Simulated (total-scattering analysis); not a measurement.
# G(r) of liquid (Ni₀.₅₀,Sr₀.₅₀)O

The sample is liquid (Ni₀.₅₀,Sr₀.₅₀)O at 2070 K, 512 atoms in a periodic box. The method: classical molecular dynamics, Morse and Coulomb pair potential with partial charges (Pedone, Malavasi, Menziani, Cormack and Segre, J. Phys. Chem. B 110, 11780 (2006)). The density is 3.98 g/cm³. All curves are averages over 5.2 ps.

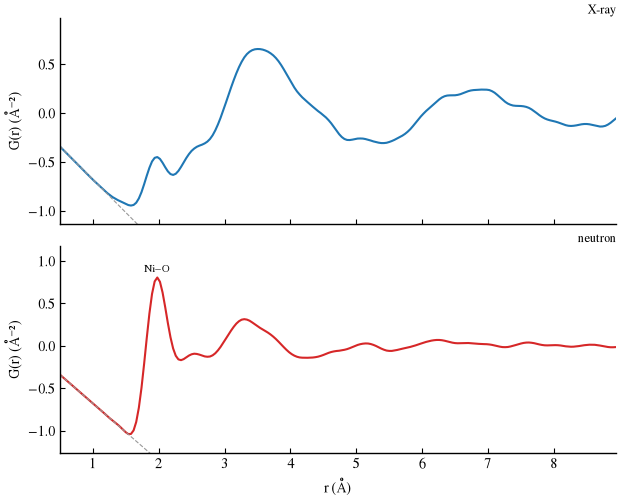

In the neutron curve the peak at 1.98 Å comes mainly from Ni–O pairs. X-rays bring out Sr–Sr (21 % of their weight at Q = 0, 6 % for neutrons), neutrons Ni–O (29 % against 13 %). The dashed line is −4πρ₀r, with 0.0539 atoms per Å³; G(r) runs along it at small r, where there are no pairs. The curves include the broadening of a measurement up to Q = 20 Å⁻¹ with a Lorch window.

Unless a measurement is named, the values are calculated.

Measured cost: 2.4 min on 1 thread of Arm Neoverse V1, shared host (LAMMPS, dynamics of 58500 steps in all, Sr127Ni129O256, 512 atoms).
